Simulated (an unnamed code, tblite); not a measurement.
**Fac-VBr3(py)3 (C15H15Br3N3V): spin-state energies by level**

Is the triplet the ground state of fac-VBr3(py)3 (C15H15Br3N3V)? Other spin states are computed and compared level by level.

Program: unnamed code, Gaussian basis. Level of theory: as each input shows. These are calculated values, not measurements.

Levels to be run: singlet, relaxed (GFN1-xTB, GFN2-xTB, PBE0-D4/def2-TZVP, PBE-D4/def2-TZVP, r2SCAN-D4/def2-TZVP, BLYP-D4/def2-TZVP, r2SCAN0-D4/def2-TZVP, LDA/def2-TZVP, HF/STO-3G, MP2/def2-SVP); the triplet's energies come from earlier runs.

4 further runs of the same task are left out: 2 that didn't finish, 2 set aside as unsound or not needed.

## (1) The relaxed structure

The triplet was relaxed beforehand with PBE-D4/def2-SVP.

37 atoms, charge 0, spin multiplicity 3.

Atoms are counted from 1 here; the program's logs count them from 0.

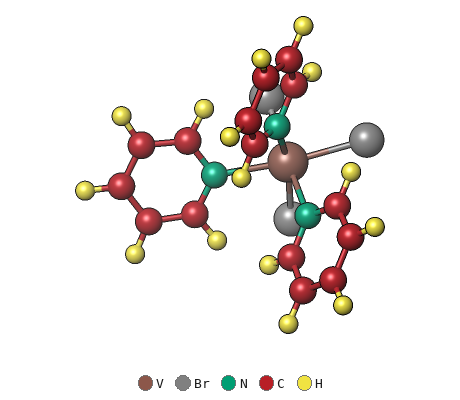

The structure; vanadium brown, bromine grey, nitrogen teal, carbon red, hydrogen yellow.

Formally the metal is d2. No spin-orbit coupling is included.

## (2) Relaxing the singlet

The input, in.yaml:

```yaml
crystal:
  periodic: [false, false, false]
  atoms:
    - {symbol: V, position_ang: [0.941091, 1.105882, 1.333919]}
    - {symbol: Br, position_ang: [0.484417, 0.791299, 3.708927]}
    - {symbol: N, position_ang: [0.902148, 1.007765, -0.822124]}
    - {symbol: C, position_ang: [0.122067, 0.141037, -1.511809]}
    - {symbol: C, position_ang: [0.091712, 0.094148, -2.907818]}
    - {symbol: C, position_ang: [0.902242, 0.980513, -3.634223]}
    - {symbol: C, position_ang: [1.712183, 1.877370, -2.923052]}
    - {symbol: C, position_ang: [1.688352, 1.864794, -1.524204]}
    - {symbol: H, position_ang: [-0.498679, -0.539031, -0.910678]}
    - {symbol: H, position_ang: [-0.562487, -0.631407, -3.412208]}
    - {symbol: H, position_ang: [0.901902, 0.971282, -4.734755]}
    - {symbol: H, position_ang: [2.366756, 2.592790, -3.441229]}
    - {symbol: H, position_ang: [2.303663, 2.548995, -0.922234]}
    - {symbol: Br, position_ang: [3.390410, 1.182990, 1.365477]}
    - {symbol: N, position_ang: [-1.277749, 1.092528, 1.021384]}
    - {symbol: C, position_ang: [-2.109953, 0.243532, 1.664136]}
    - {symbol: C, position_ang: [-3.491111, 0.211750, 1.440533]}
    - {symbol: C, position_ang: [-4.050588, 1.103573, 0.515151]}
    - {symbol: C, position_ang: [-3.194108, 1.996088, -0.143989]}
    - {symbol: C, position_ang: [-1.823611, 1.958924, 0.134354]}
    - {symbol: H, position_ang: [-1.646381, -0.409583, 2.415988]}
    - {symbol: H, position_ang: [-4.113230, -0.500710, 2.001329]}
    - {symbol: H, position_ang: [-5.134022, 1.110787, 0.320799]}
    - {symbol: H, position_ang: [-3.576808, 2.730779, -0.867216]}
    - {symbol: H, position_ang: [-1.123910, 2.669476, -0.330346]}
    - {symbol: Br, position_ang: [0.800335, 3.559747, 1.281520]}
    - {symbol: N, position_ang: [1.188289, -1.118427, 1.154374]}
    - {symbol: C, position_ang: [2.037240, -1.595962, 0.211242]}
    - {symbol: C, position_ang: [2.273014, -2.960624, 0.019327]}
    - {symbol: C, position_ang: [1.616912, -3.890415, 0.838454]}
    - {symbol: C, position_ang: [0.759824, -3.402043, 1.833156]}
    - {symbol: C, position_ang: [0.579552, -2.019635, 1.957981]}
    - {symbol: H, position_ang: [2.573464, -0.840983, -0.380107]}
    - {symbol: H, position_ang: [2.978422, -3.280225, -0.761329]}
    - {symbol: H, position_ang: [1.784009, -4.971248, 0.714700]}
    - {symbol: H, position_ang: [0.238122, -4.078393, 2.525849]}
    - {symbol: H, position_ang: [-0.033481, -1.597352, 2.768707]}
basis:
  gaussian: {orbitals: def2-SVP, fitting: {mean_field: def2-universal-jkfit}}
hamiltonian: {xc: pbe, dispersion: d4}
scf: {lower_state_search: "off"}
output: {orbitals: {seedname: orbitals}}
relax: {f_tol: 0.03, max_steps: 70}
```

Launch:

```
$ dft run in.yaml --threads 2 --pin off --events-out ev --progress --plain --max-ram 32768MiB --backend cuda --devices 0, --max-vram 18GiB
```

The log of the run:

```text
Functional definition: PBE
  name "PBE"
  cite "Perdew, Burke & Ernzerhof, Phys. Rev. Lett. 77, 3865 (1996) doi:10.1103/PhysRevLett.77.3865"
  parent pbe
  parameter kappa = 0.804
  parameter beta = 0.06672455060314922
  exchange = pbe_x(kappa = kappa, mu = beta*pi^2/3)
  correlation = pbe_c(beta = beta)
these checks for a lower state are left out or cut short: stability, starts, cluster_reference, orbital_swaps, neighbouring_geometries, increment
2688 factors; integrals over basis functions are off by at most 2.2e-1 eV
mean field evaluation 1: about -255963.9210 eV, gradient 1.0e2 eV
mean field evaluation 2: about -255850.4187 eV, gradient 2.4e2 eV
mean field evaluation 4: about -255727.7438 eV, gradient 3.7e2 eV
mean field evaluation 8: about -255994.7791 eV, gradient 4.0e-1 eV
mean field -255994.78147419 eV, -9407.6346996815 hartree, gradient 3.0e-6 eV, S^2 0.000000; 0 other end points of the search recorded, 0 dependent functions left out
the calculation of the forces begins
reference -255994.78155998 eV, -9407.6347028343 hartree; 127, 127 occupied and 327, 327 virtual orbitals, 2688 factors
relax step   1: F+E_penalty+E_count = -255996.60331185 eV  Δ(F+E_penalty+E_count) = +0.000e0 eV  max|allowed force component| = 9.484e-1 eV/Å  Δτ_max = 0.0000 Å  (53 SCF iters, accepted)
these checks for a lower state are left out or cut short: stability, starts, cluster_reference, orbital_swaps, neighbouring_geometries, increment
2688 factors; integrals over basis functions are off by at most 2.2e-1 eV
mean field evaluation 16: about -255994.8338 eV, gradient 8.0e-2 eV
mean field -255994.82069015 eV, -9407.6361408414 hartree, gradient 1.0e-5 eV, S^2 0.000000; 0 other end points of the search recorded, 0 dependent functions left out
the calculation of the forces begins
reference -255994.82077548 eV, -9407.6361439772 hartree; 127, 127 occupied and 327, 327 virtual orbitals, 2688 factors
relax step   2: F+E_penalty+E_count = -255996.67257772 eV  Δ(F+E_penalty+E_count) = -6.927e-2 eV  max|allowed force component| = 5.930e-1 eV/Å  Δτ_max = 0.1928 Å  (36 SCF iters, accepted)
these checks for a lower state are left out or cut short: stability, starts, cluster_reference, orbital_swaps, neighbouring_geometries, increment
2688 factors; integrals over basis functions are off by at most 2.2e-1 eV
mean field -255994.85905930 eV, -9407.6375508816 hartree, gradient 2.4e-6 eV, S^2 0.000000; 0 other end points of the search recorded, 0 dependent functions left out
the calculation of the forces begins
reference -255994.85914459 eV, -9407.6375540158 hartree; 127, 127 occupied and 327, 327 virtual orbitals, 2688 factors
relax step   3: F+E_penalty+E_count = -255996.72085156 eV  Δ(F+E_penalty+E_count) = -4.827e-2 eV  max|allowed force component| = 4.298e-1 eV/Å  Δτ_max = 0.0856 Å  (36 SCF iters, accepted)
these checks for a lower state are left out or cut short: stability, starts, cluster_reference, orbital_swaps, neighbouring_geometries, increment
2688 factors; integrals over basis functions are off by at most 2.2e-1 eV
mean field evaluation 32: about -255994.5931 eV, gradient 1.2e0 eV
mean field -255994.58731386 eV, -9407.6275644208 hartree, gradient 6.2e-6 eV, S^2 0.000000; 0 other end points of the search recorded, 0 dependent functions left out
the calculation of the forces begins
reference -255994.58739883 eV, -9407.6275675436 hartree; 127, 127 occupied and 327, 327 virtual orbitals, 2688 factors
relax step   4: F+E_penalty+E_count = -255996.43833145 eV  Δ(F+E_penalty+E_count) = +2.825e-1 eV  max|allowed force component| = 2.447e0 eV/Å  Δτ_max = 0.2000 Å  (35 SCF iters, rejected (line search))
these checks for a lower state are left out or cut short: stability, starts, cluster_reference, orbital_swaps, neighbouring_geometries, increment
2688 factors; integrals over basis functions are off by at most 2.2e-1 eV
mean field -255994.87631309 eV, -9407.6381849465 hartree, gradient 7.6e-6 eV, S^2 0.000000; 0 other end points of the search recorded, 0 dependent functions left out
the calculation of the forces begins
reference -255994.87639829 eV, -9407.6381880779 hartree; 127, 127 occupied and 327, 327 virtual orbitals, 2688 factors
relax step   5: F+E_penalty+E_count = -255996.73617759 eV  Δ(F+E_penalty+E_count) = -1.533e-2 eV  max|allowed force component| = 9.518e-2 eV/Å  Δτ_max = 0.0755 Å  (29 SCF iters, accepted)
these checks for a lower state are left out or cut short: stability, starts, cluster_reference, orbital_swaps, neighbouring_geometries, increment
2688 factors; integrals over basis functions are off by at most 2.2e-1 eV
mean field -255994.87710535 eV, -9407.6382140619 hartree, gradient 2.8e-6 eV, S^2 0.000000; 0 other end points of the search recorded, 0 dependent functions left out
the calculation of the forces begins
reference -255994.87719052 eV, -9407.6382171915 hartree; 127, 127 occupied and 327, 327 virtual orbitals, 2688 factors
relax step   6: F+E_penalty+E_count = -255996.73856288 eV  Δ(F+E_penalty+E_count) = -2.385e-3 eV  max|allowed force component| = 8.920e-2 eV/Å  Δτ_max = 0.0393 Å  (27 SCF iters, accepted)
these checks for a lower state are left out or cut short: stability, starts, cluster_reference, orbital_swaps, neighbouring_geometries, increment
2688 factors; integrals over basis functions are off by at most 2.2e-1 eV
mean field -255994.87921647 eV, -9407.6382916441 hartree, gradient 2.4e-6 eV, S^2 0.000000; 0 other end points of the search recorded, 0 dependent functions left out
the calculation of the forces begins
reference -255994.87930161 eV, -9407.6382947727 hartree; 127, 127 occupied and 327, 327 virtual orbitals, 2688 factors
relax step   7: F+E_penalty+E_count = -255996.74099029 eV  Δ(F+E_penalty+E_count) = -2.427e-3 eV  max|allowed force component| = 3.758e-2 eV/Å  Δτ_max = 0.0786 Å  (28 SCF iters, accepted)
these checks for a lower state are left out or cut short: stability, starts, cluster_reference, orbital_swaps, neighbouring_geometries, increment
2688 factors; integrals over basis functions are off by at most 2.2e-1 eV
mean field evaluation 64: about -255994.8793 eV, gradient 1.8e-4 eV
mean field -255994.87928090 eV, -9407.6382940118 hartree, gradient 3.0e-6 eV, S^2 0.000000; 0 other end points of the search recorded, 0 dependent functions left out
the calculation of the forces begins
reference -255994.87936603 eV, -9407.6382971401 hartree; 127, 127 occupied and 327, 327 virtual orbitals, 2688 factors
relax step   8: F+E_penalty+E_count = -255996.74169480 eV  Δ(F+E_penalty+E_count) = -7.045e-4 eV  max|allowed force component| = 2.812e-2 eV/Å  Δτ_max = 0.0471 Å  (29 SCF iters, accepted)
these checks for a lower state are left out or cut short: stability, starts, cluster_reference, orbital_swaps, neighbouring_geometries, increment
2688 factors; integrals over basis functions are off by at most 2.2e-1 eV
mean field -255994.87929124 eV, -9407.6382943918 hartree, gradient 2.0e-6 eV, S^2 0.000000; 0 other end points of the search recorded, 0 dependent functions left out
the calculation of the forces begins
reference -255994.87937638 eV, -9407.6382975204 hartree; 127, 127 occupied and 327, 327 virtual orbitals, 2688 factors
relax step   9: F+E_penalty+E_count = -255996.74201316 eV  Δ(F+E_penalty+E_count) = -3.184e-4 eV  max|allowed force component| = 2.823e-2 eV/Å  Δτ_max = 0.0318 Å  (28 SCF iters, accepted)
Total energy: -255996.74209829 eV, -9407.7067512882 hartree
Atom 0 at     1.000414     1.070556     1.342439 Å, force     0.018165    -0.000539     0.001586 eV/Å
Atom 1 at     0.480243     0.960484     3.672490 Å, force     0.000828     0.001181     0.005191 eV/Å
Atom 2 at     0.911890     1.079890    -0.814117 Å, force    -0.007369    -0.002924     0.028234 eV/Å
Atom 3 at     0.202709     0.140872    -1.493044 Å, force     0.001337    -0.002412    -0.018073 eV/Å
Atom 4 at     0.155245     0.089381    -2.888164 Å, force    -0.002081     0.001916     0.012515 eV/Å
Atom 5 at     0.889822     1.025576    -3.631375 Å, force    -0.001626    -0.000775    -0.013042 eV/Å
Atom 6 at     1.641785     1.983749    -2.932250 Å, force     0.000333    -0.000141     0.015013 eV/Å
Atom 7 at     1.627913     1.983518    -1.535558 Å, force     0.003894     0.001786    -0.019448 eV/Å
Atom 8 at    -0.351161    -0.585129    -0.883080 Å, force    -0.000017     0.001299     0.002249 eV/Å
Atom 9 at    -0.446713    -0.689338    -3.378122 Å, force    -0.000161     0.000125     0.000224 eV/Å
Atom 10 at     0.881167     1.006362    -4.731498 Å, force    -0.000732     0.000721     0.002609 eV/Å
Atom 11 at     2.237810     2.741425    -3.460851 Å, force     0.001106     0.000172     0.001498 eV/Å
Atom 12 at     2.186151     2.726847    -0.948796 Å, force    -0.000574    -0.001173    -0.002044 eV/Å
Atom 13 at     3.396728     1.140446     1.205229 Å, force     0.003008     0.010376     0.005690 eV/Å
Atom 14 at    -1.180425     0.991947     0.985220 Å, force    -0.004031    -0.006849    -0.010666 eV/Å
Atom 15 at    -2.003114     0.078192     1.550835 Å, force    -0.007736    -0.003374    -0.004869 eV/Å
Atom 16 at    -3.379775     0.040824     1.311424 Å, force     0.007606    -0.000953     0.006131 eV/Å
Atom 17 at    -3.949564     0.995648     0.455860 Å, force    -0.001556     0.004904    -0.007756 eV/Å
Atom 18 at    -3.103538     1.955385    -0.117866 Å, force     0.000824    -0.005147     0.003303 eV/Å
Atom 19 at    -1.736116     1.925155     0.170992 Å, force    -0.004756     0.005219     0.004238 eV/Å
Atom 20 at    -1.537091    -0.649036     2.227222 Å, force     0.000783     0.004201     0.001733 eV/Å
Atom 21 at    -3.991082    -0.730698     1.801566 Å, force     0.004024     0.004661    -0.002618 eV/Å
Atom 22 at    -5.031093     0.998889     0.252269 Å, force     0.004582    -0.001193    -0.000975 eV/Å
Atom 23 at    -3.493627     2.742087    -0.779732 Å, force    -0.001680    -0.002139     0.000227 eV/Å
Atom 24 at    -1.049208     2.690630    -0.218516 Å, force     0.000693    -0.004629     0.003845 eV/Å
Atom 25 at     0.879208     3.543287     1.339470 Å, force     0.003688     0.000959    -0.002108 eV/Å
Atom 26 at     1.191671    -1.034054     1.222626 Å, force    -0.020736     0.001717    -0.008671 eV/Å
Atom 27 at     1.932147    -1.593412     0.211859 Å, force    -0.004576    -0.007815     0.001514 eV/Å
Atom 28 at     2.054342    -2.969092     0.015461 Å, force     0.000826     0.009131     0.002129 eV/Å
Atom 29 at     1.402769    -3.861908     0.880262 Å, force     0.001704    -0.003206     0.001320 eV/Å
Atom 30 at     0.677863    -3.303912     1.946305 Å, force     0.001048     0.006721     0.003895 eV/Å
Atom 31 at     0.603831    -1.918212     2.085763 Å, force     0.003281     0.000610    -0.009394 eV/Å
Atom 32 at     2.472395    -0.891616    -0.435615 Å, force    -0.003836    -0.008419    -0.000817 eV/Å
Atom 33 at     2.672617    -3.328328    -0.820474 Å, force    -0.002190     0.000009     0.002433 eV/Å
Atom 34 at     1.474084    -4.950516     0.742001 Å, force     0.001456     0.002898     0.000802 eV/Å
Atom 35 at     0.177006    -3.936739     2.693867 Å, force     0.003017    -0.002566    -0.002349 eV/Å
Atom 36 at     0.102709    -1.469147     2.955885 Å, force     0.001455    -0.004352    -0.003548 eV/Å
Dipole moment:    -1.130469    -1.102565    -1.386615 e Å
Checks for a lower state left out: stability, starts, cluster_reference, orbital_swaps, neighbouring_geometries, increment
```

Wall time 44 s (1 × H100 (card shared with other runs) with 2 threads of AMD EPYC 7R13, shared host).

The steps of the relaxation: (the energy doesn't fall at every step)

```csv
step,energy from step 1 (eV),largest force component (eV/Å)
1,0.0000,0.9485
2,-0.0693,0.5930
3,-0.1175,0.4298
4,0.1650,2.4471
5,-0.1329,0.0952
6,-0.1353,0.0892
7,-0.1377,0.0376
8,-0.1384,0.0281
9,-0.1387,0.0282
```

The force was under the threshold of 0.03 eV/Å already at step 8, but the program went on to step 9.

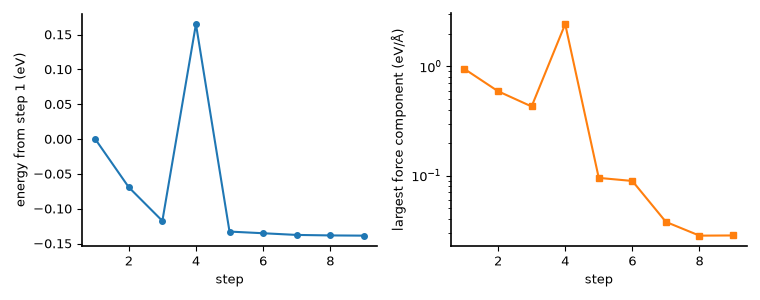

Energy and largest force along the relaxation.

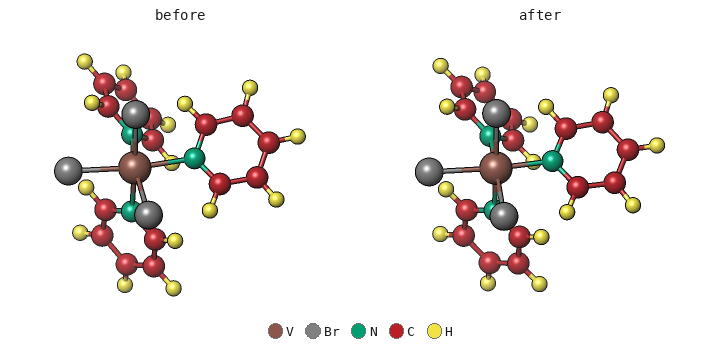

Before and after, at one scale.

Close pairs (by a distance rule), those that changed most:

```
   bond  before (Å)  after (Å)  change (Å)
 V1–N27       2.245      2.117      -0.129
V1–Br14       2.451      2.401      -0.049
 V1–Br2       2.439      2.390      -0.049
 V1–N15       2.241      2.211      -0.029
V1–Br26       2.458      2.476      +0.017
N27–C28       1.356      1.372      +0.016
N27–C32       1.352      1.368      +0.016
C31–C32       1.400      1.395      -0.005
```

## (3) Singlet, GFN1-xTB

Tight binding, by tblite at 300 K electronic temperature and without a spin-polarisation term:

```python
tblite.interface.Calculator('GFN1-xTB', numbers, positions, charge=0, uhf=0).singlepoint()
```

Energy -1698.3791 eV, HOMO -9.01 eV, LUMO -8.91 eV.

## (4) Singlet, GFN2-xTB

Tight binding, by tblite at 300 K electronic temperature and without a spin-polarisation term:

```python
tblite.interface.Calculator('GFN2-xTB', numbers, positions, charge=0, uhf=0).singlepoint()
```

Energy -1710.7493 eV, HOMO -9.04 eV, LUMO -8.93 eV.

## (5) Singlet, PBE0-D4/def2-TZVP

start.molden holds the orbitals of an earlier run on this state, given as this run's starting guess.

The input, in.yaml:

```yaml
crystal:
  periodic: [false, false, false]
  atoms:
    - {symbol: V, position_ang: [1.000414, 1.070556, 1.342439]}
    - {symbol: Br, position_ang: [0.480243, 0.960484, 3.672490]}
    - {symbol: N, position_ang: [0.911890, 1.079890, -0.814117]}
    - {symbol: C, position_ang: [0.202709, 0.140872, -1.493044]}
    - {symbol: C, position_ang: [0.155245, 0.089381, -2.888164]}
    - {symbol: C, position_ang: [0.889822, 1.025576, -3.631375]}
    - {symbol: C, position_ang: [1.641785, 1.983749, -2.932250]}
    - {symbol: C, position_ang: [1.627913, 1.983518, -1.535558]}
    - {symbol: H, position_ang: [-0.351161, -0.585129, -0.883080]}
    - {symbol: H, position_ang: [-0.446713, -0.689338, -3.378122]}
    - {symbol: H, position_ang: [0.881167, 1.006362, -4.731498]}
    - {symbol: H, position_ang: [2.237810, 2.741425, -3.460851]}
    - {symbol: H, position_ang: [2.186151, 2.726847, -0.948796]}
    - {symbol: Br, position_ang: [3.396728, 1.140446, 1.205229]}
    - {symbol: N, position_ang: [-1.180425, 0.991947, 0.985220]}
    - {symbol: C, position_ang: [-2.003114, 0.078192, 1.550835]}
    - {symbol: C, position_ang: [-3.379775, 0.040824, 1.311424]}
    - {symbol: C, position_ang: [-3.949564, 0.995648, 0.455860]}
    - {symbol: C, position_ang: [-3.103538, 1.955385, -0.117866]}
    - {symbol: C, position_ang: [-1.736116, 1.925155, 0.170992]}
    - {symbol: H, position_ang: [-1.537091, -0.649036, 2.227222]}
    - {symbol: H, position_ang: [-3.991082, -0.730698, 1.801566]}
    - {symbol: H, position_ang: [-5.031093, 0.998889, 0.252269]}
    - {symbol: H, position_ang: [-3.493627, 2.742087, -0.779732]}
    - {symbol: H, position_ang: [-1.049208, 2.690630, -0.218516]}
    - {symbol: Br, position_ang: [0.879208, 3.543287, 1.339470]}
    - {symbol: N, position_ang: [1.191671, -1.034054, 1.222626]}
    - {symbol: C, position_ang: [1.932147, -1.593412, 0.211859]}
    - {symbol: C, position_ang: [2.054342, -2.969092, 0.015461]}
    - {symbol: C, position_ang: [1.402769, -3.861908, 0.880262]}
    - {symbol: C, position_ang: [0.677863, -3.303912, 1.946305]}
    - {symbol: C, position_ang: [0.603831, -1.918212, 2.085763]}
    - {symbol: H, position_ang: [2.472395, -0.891616, -0.435615]}
    - {symbol: H, position_ang: [2.672617, -3.328328, -0.820474]}
    - {symbol: H, position_ang: [1.474084, -4.950516, 0.742001]}
    - {symbol: H, position_ang: [0.177006, -3.936739, 2.693867]}
    - {symbol: H, position_ang: [0.102709, -1.469147, 2.955885]}
basis:
  gaussian: {orbitals: def2-TZVP, fitting: {mean_field: def2-universal-jkfit}, initial_orbitals: start.molden}
hamiltonian: {xc: pbe0, dispersion: d4}
scf: {omitted_lower_state_checks: [starts]}
output: {orbitals: {seedname: orbitals}}
```

The command is unchanged.

The log of the run, shortened:

```text
Functional definition: PBE0
  name "PBE0"
  cite "Adamo & Barone, J. Chem. Phys. 110, 6158 (1999) doi:10.1063/1.478522"
  cite "Perdew, Burke & Ernzerhof, Phys. Rev. Lett. 77, 3865 (1996) doi:10.1103/PhysRevLett.77.3865"
  parent pbe
[...]
2688 factors; integrals over basis functions are off by at most 3.9e-1 eV
[...]
mean field -256053.27120401 eV, -9409.7841576066 hartree, gradient 1.7e-5 eV, S^2 0.000000; 0 other end points of the search recorded, 0 dependent functions left out
reference -256053.27126007 eV, -9409.7841596666 hartree; 127, 127 occupied and 710, 710 virtual orbitals, 2688 factors
Total energy: -256054.91448437 eV, -9409.8445470461 hartree
Checks for a lower state left out: starts
```

Wall time 17 s (1 × H100 (card shared with other runs) with 2 threads of AMD EPYC 7R13, shared host).

Report: HOMO -4.91 eV, LUMO -2.56 eV.

## (6) Singlet, PBE-D4/def2-TZVP

Edit in.yaml of step 5 so:

```diff
@@ -42,3 +42,3 @@
   gaussian: {orbitals: def2-TZVP, fitting: {mean_field: def2-universal-jkfit}, initial_orbitals: start.molden}
-hamiltonian: {xc: pbe0, dispersion: d4}
+hamiltonian: {xc: pbe, dispersion: d4}
 scf: {omitted_lower_state_checks: [starts]}
```

Launched as before.

The log of the run:

```text
Functional definition: PBE
  name "PBE"
  cite "Perdew, Burke & Ernzerhof, Phys. Rev. Lett. 77, 3865 (1996) doi:10.1103/PhysRevLett.77.3865"
  parent pbe
  parameter kappa = 0.804
  parameter beta = 0.06672455060314922
  exchange = pbe_x(kappa = kappa, mu = beta*pi^2/3)
  correlation = pbe_c(beta = beta)
these checks for a lower state are left out or cut short: starts
2688 factors; integrals over basis functions are off by at most 3.9e-1 eV
mean field evaluation 1: about -256044.2509 eV, gradient 2.3e1 eV
mean field evaluation 2: about -256045.0558 eV, gradient 1.4e0 eV
mean field evaluation 4: about -256045.0892 eV, gradient 4.3e-1 eV
mean field evaluation 8: about -256045.0897 eV, gradient 3.1e-5 eV
mean field -256045.08972774 eV, -9409.4834938994 hartree, gradient 3.1e-5 eV, S^2 0.000000; 0 other end points of the search recorded, 0 dependent functions left out
reference -256045.08980449 eV, -9409.4834967198 hartree; 127, 127 occupied and 710, 710 virtual orbitals, 2688 factors
Total energy: -256046.95252643 eV, -9409.5519504882 hartree
Checks for a lower state left out: starts
```

Run time: 15 s. Hardware: 1 × H100 (card shared with other runs) with 2 threads of AMD EPYC 7R13, shared host.

HOMO -3.60 eV, LUMO -3.88 eV. Doubts: an empty level lies below a filled one.

(Part 1 of 2 ends here.)
